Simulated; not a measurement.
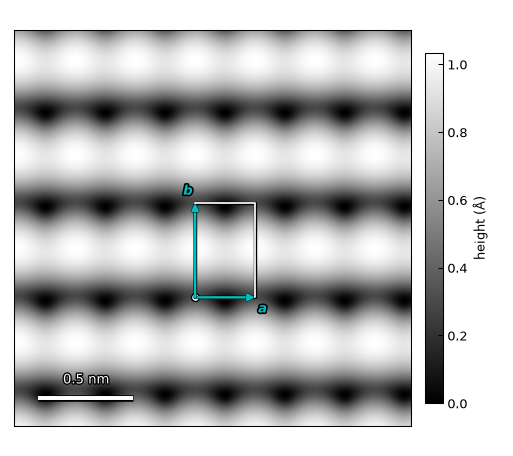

Constant-current image at a set point of 1.9 × 10⁻⁴ e/Å³ of P2W(010) (Cmc2_1 bulk, 6 atomic planes (those closer than 0.6 Å count as one), 8 Å, PW-terminated, slab composition W2P3), sample bias +1.00 V. The white outline is the surface cell of the coordinates below, with its origin (dot) on a lattice point and its vectors a and b marked.

Images follow the Tersoff–Hamann model: the current is the local density of the sample's states between the Fermi level and the bias, at the tip's centre. Bias windows are sharp sums over the levels of the k mesh.

Theory: DFT PBE, scalar-relativistic, plane waves, PAW. Cutoff 420 eV, 19 × 12 k-points, Gaussian smearing 0.05 eV, dipole correction. The slab is a cut without reconstruction beyond its cell, at the source's lattice constants, with its lower half held fixed and the rest relaxed. No spin polarisation. Spin–orbit coupling is left out; with W it can shift levels and gaps. The run warns that the functional's potential is rough in the thin density of the vacuum, where the tip is; weak contrasts and barriers may feel it.

```cif
data_structure
_symmetry_space_group_name_H-M 'P 1'
_symmetry_Int_Tables_number 1
_cell_length_a 3.1649
_cell_length_b 4.9732
_cell_length_c 25.6588
_cell_angle_alpha 90.000
_cell_angle_beta 90.000
_cell_angle_gamma 90.000
_cell_volume 403.86
loop_
_atom_site_label
_atom_site_type_symbol
_atom_site_fract_x
_atom_site_fract_y
_atom_site_fract_z
_atom_site_occupancy
W1 W 0.50000 0.00000 0.35076 1
P1 P 0.00000 0.38330 0.36078 1
P2 P 0.00000 0.88330 0.42176 1
W2 W 0.50000 0.50000 0.43178 1
P3 P 0.00000 0.19970 0.47912 1
P4 P 0.50000 0.70562 0.52078 1
W3 W 0.00000 0.99915 0.57075 1
P5 P 0.50000 0.38752 0.57827 1
P6 P 0.50000 0.89302 0.64636 1
W4 W 0.00000 0.50831 0.64376 1
```

The last single point, restarted from the relaxation's density, took 6.5 min on 1 thread of Arm Neoverse V1, with other jobs on the host, peak memory 1.2 GiB.

Question: Which atoms or sites appear bright, which dark, and how strong is the contrast?

Answer: The brightest spots lie over the top W atoms; the darkest points are over the top P atoms. The corrugation is 1.0 Å at a mean tip height of 3.4 Å.
